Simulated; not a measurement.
# CH6B2S: a short trajectory

Aim: follow CH6B2S for 30 steps with a Nosé-Hoover thermostat (500 K) and see how far bonds stretch and how energy moves between motion and potential.

Program: an electronic-structure code, Gaussian basis. Level of theory: revPBE/def2-SVP with D3(BJ) with three-body dispersion. These are calculated values, not measurements.

### Step 1. Structure used throughout

An earlier PBE0-D4 in a triple-zeta def2 set relaxation fixed the geometry.

SMILES `BSBC`, 10 atoms, charge 0, spin multiplicity 1.

Atoms are counted from 1 here; the program's logs count them from 0.

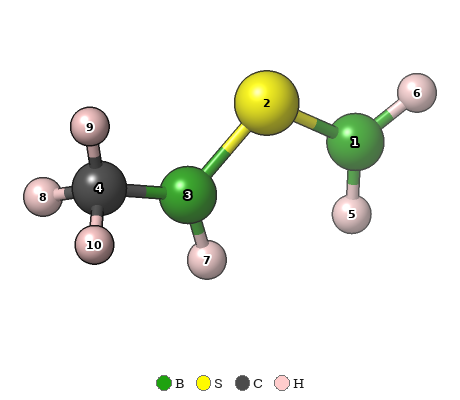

The structure; boron green, sulfur yellow, carbon dark grey, hydrogen pink; atoms are numbered from 1 in the order of the file.

### Step 2. Dynamics

in.yaml

```yaml
crystal:
  periodic: [false, false, false]
  atoms:
    - {symbol: B, position_ang: [-1.136511, 1.486858, -1.535462]}
    - {symbol: S, position_ang: [-0.545479, 1.250935, 0.136581]}
    - {symbol: B, position_ang: [0.224262, -0.392164, 0.093221]}
    - {symbol: C, position_ang: [0.869396, -0.996276, 1.369328]}
    - {symbol: H, position_ang: [-0.968850, 0.641577, -2.357429]}
    - {symbol: H, position_ang: [-1.694979, 2.512628, -1.776223]}
    - {symbol: H, position_ang: [0.208229, -0.980001, -0.946693]}
    - {symbol: H, position_ang: [0.373282, -1.946253, 1.604923]}
    - {symbol: H, position_ang: [0.842649, -0.360286, 2.255051]}
    - {symbol: H, position_ang: [1.910900, -1.268218, 1.159704]}
basis:
  gaussian: {orbitals: def2-SVP}
hamiltonian: {xc: {name: revPBE}, dispersion: d3bjatm}
md: {timestep: 2 fs, n_steps: 30, ensemble: nvt_nose_hoover, temperature: 500, initial_velocities: maxwell_boltzmann, seed: 578}
```

Started as:

```sh
$ dft run in.yaml --threads 2 --pin off --events-out ev --progress --plain --max-ram 4352MiB
```

Standard output, shortened:

```text
Functional definition: revPBE
  name "revPBE"
  cite "Zhang & Yang, Phys. Rev. Lett. 80, 890 (1998) doi:10.1103/PhysRevLett.80.890"
  cite "Perdew, Burke & Ernzerhof, Phys. Rev. Lett. 77, 3865 (1996) doi:10.1103/PhysRevLett.77.3865"
[...]
1019 factors; their error is unknown
[...]
mean field -13315.59113378 eV, -489.3389485345 hartree, gradient 5.0e-5 eV, S^2 0.000000; 0 other end points of the search recorded, 0 dependent functions left out
[...]
reference -13315.59117910 eV, -489.3389502000 hartree; 19, 19 occupied and 71, 71 virtual orbitals, 1019 factors
md step     0: t =     0.00 fs  T =   500.0 K  F+E_penalty+E_count = -13316.07021120 eV  E_kin = 0.517040 eV  conserved = -13315.55317121 eV  (26 SCF iters)
[...]
md step     7: t =    14.00 fs  T =   284.2 K  F+E_penalty+E_count = -13315.81477107 eV  E_kin = 0.293931 eV  conserved = -13315.52234397 eV  (29 SCF iters, 5 dispersion substeps)
[...]
md step    14: t =    28.00 fs  T =   233.3 K  F+E_penalty+E_count = -13315.77855521 eV  E_kin = 0.241251 eV  conserved = -13315.54398837 eV  (28 SCF iters, 5 dispersion substeps)
[...]
md step    21: t =    42.00 fs  T =   303.1 K  F+E_penalty+E_count = -13315.83742447 eV  E_kin = 0.313423 eV  conserved = -13315.54148612 eV  (28 SCF iters, 5 dispersion substeps)
[...]
md step    28: t =    56.00 fs  T =   355.6 K  F+E_penalty+E_count = -13315.86070127 eV  E_kin = 0.367765 eV  conserved = -13315.53112712 eV  (28 SCF iters, 5 dispersion substeps)
[...]
md step    29: t =    58.00 fs  T =   317.2 K  F+E_penalty+E_count = -13315.81164327 eV  E_kin = 0.328010 eV  conserved = -13315.52546373 eV  (28 SCF iters, 5 dispersion substeps)
[...]
md step    30: t =    60.00 fs  T =   344.4 K  F+E_penalty+E_count = -13315.83760676 eV  E_kin = 0.356139 eV  conserved = -13315.52699787 eV  (28 SCF iters, 5 dispersion substeps)
Total energy: -13315.83765228 eV, -489.3480079224 hartree
Atom 0 at    -1.227321     1.363097    -1.537732 Å, force     0.557338     0.231138    -0.239330 eV/Å
Atom 1 at    -0.531220     1.288647     0.158747 Å, force    -0.515446    -0.061730    -0.413020 eV/Å
Atom 2 at     0.404402    -0.272629     0.034068 Å, force     0.853969    -0.554702     0.134063 eV/Å
Atom 3 at     0.778762    -1.080297     1.385772 Å, force    -1.702821    -0.997794    -2.415773 eV/Å
Atom 4 at    -0.648423     0.792798    -2.483180 Å, force    -0.468865     0.152001     0.590776 eV/Å
Atom 5 at    -2.199189     2.091294    -1.694644 Å, force     0.139865    -0.189355     0.027409 eV/Å
Atom 6 at     0.766972    -0.643151    -1.099221 Å, force    -0.334654     0.092503     0.563874 eV/Å
Atom 7 at    -0.241331    -1.460105     1.765338 Å, force     1.165162     0.165583    -0.121373 eV/Å
Atom 8 at     1.194982    -0.410570     2.095084 Å, force     0.665359     0.902583     1.385468 eV/Å
Atom 9 at     1.466676    -1.923769     1.113730 Å, force    -0.359907     0.259773     0.487905 eV/Å
Dipole moment:     0.063256    -0.140110     0.100809 e Å
```

Run time: 19 s. Hardware: 2 threads of INTEL XEON PLATINUM 8581C at 2.30GHz, shared host.

### Step 3. Frames and traces

One row in 2; energies are counted from the first frame:

| time (fs) | T (K) | potential (meV) | conserved (meV) | C4–H9 (Å) |
| --- | --- | --- | --- | --- |
| 0.0 | 500 | 0.0 | 0.00 | 1.091 |
| 4.0 | 369 | 162.9 | 27.45 | 1.185 |
| 8.0 | 270 | 274.9 | 37.06 | 1.041 |
| 12.0 | 352 | 163.7 | 9.19 | 1.155 |
| 16.0 | 317 | 203.4 | 12.48 | 1.146 |
| 20.0 | 205 | 338.7 | 30.71 | 1.053 |
| 24.0 | 232 | 299.4 | 17.88 | 1.181 |
| 28.0 | 233 | 291.7 | 9.18 | 1.077 |
| 32.0 | 186 | 357.1 | 23.99 | 1.112 |
| 36.0 | 250 | 287.7 | 17.86 | 1.156 |
| 40.0 | 282 | 267.9 | 26.77 | 1.053 |
| 44.0 | 231 | 325.8 | 28.17 | 1.163 |
| 48.0 | 290 | 257.1 | 15.90 | 1.103 |
| 52.0 | 369 | 184.1 | 18.49 | 1.095 |
| 56.0 | 356 | 209.5 | 22.04 | 1.166 |
| 60.0 | 344 | 232.6 | 26.17 | 1.061 |

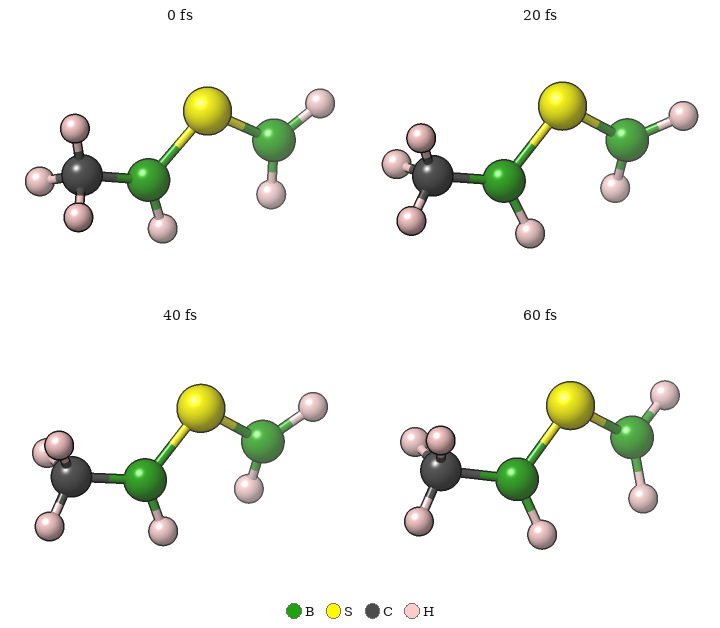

Four frames; sticks are those of the first frame.

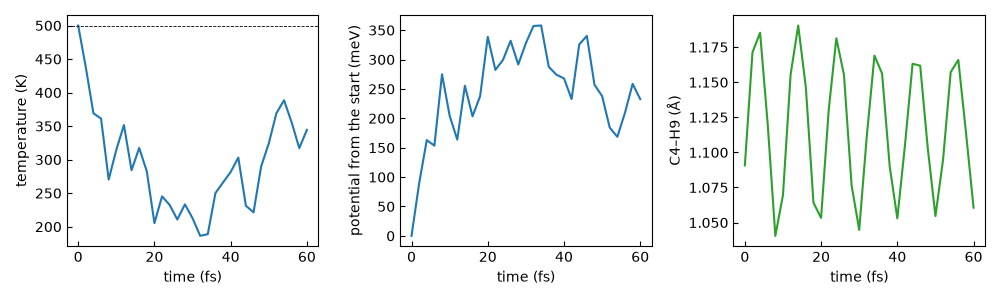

Temperature (the set value dashed), potential energy and the bond that swings most.

Positions (Å) and forces (eV/Å) at 60.0 fs:

```xyz
10

B    -1.227    1.363   -1.538    0.557    0.231   -0.239
S    -0.531    1.289    0.159   -0.515   -0.062   -0.413
B     0.404   -0.273    0.034    0.854   -0.555    0.134
C     0.779   -1.080    1.386   -1.703   -0.998   -2.416
H    -0.648    0.793   -2.483   -0.469    0.152    0.591
H    -2.199    2.091   -1.695    0.140   -0.189    0.027
H     0.767   -0.643   -1.099   -0.335    0.093    0.564
H    -0.241   -1.460    1.765    1.165    0.166   -0.121
H     1.195   -0.411    2.095    0.665    0.903    1.385
H     1.467   -1.924    1.114   -0.360    0.260    0.488
```

### Step 4. Summary of results

| quantity | value |
| --- | --- |
| length | 30 steps of 2.0 fs |
| temperature, first and last frame | 500, 344 K |
| temperature, second half | mean 283 K, from 186 to 389 K |
| swing of the potential | 358 meV |
| largest change of the conserved energy | 37.06 meV |
| range of C4–H9 | 1.041 to 1.190 Å |

In words: From 500 K at the start the temperature swings between 186 and 500 K: with 10 atoms it has no steady value yet; starting near a minimum, about half of the kinetic energy flows into the potential. The conserved energy moves by 37.06 meV, 10.4 % of the potential's swing: the step is long for the fastest motion. C4–H9 swings most, by 0.15 Å; no bond breaks. A run of 60 fs gives no averages.

Hardware: 2 threads of Intel Xeon Platinum 8581C. The machine was shared, and the program was a development build.
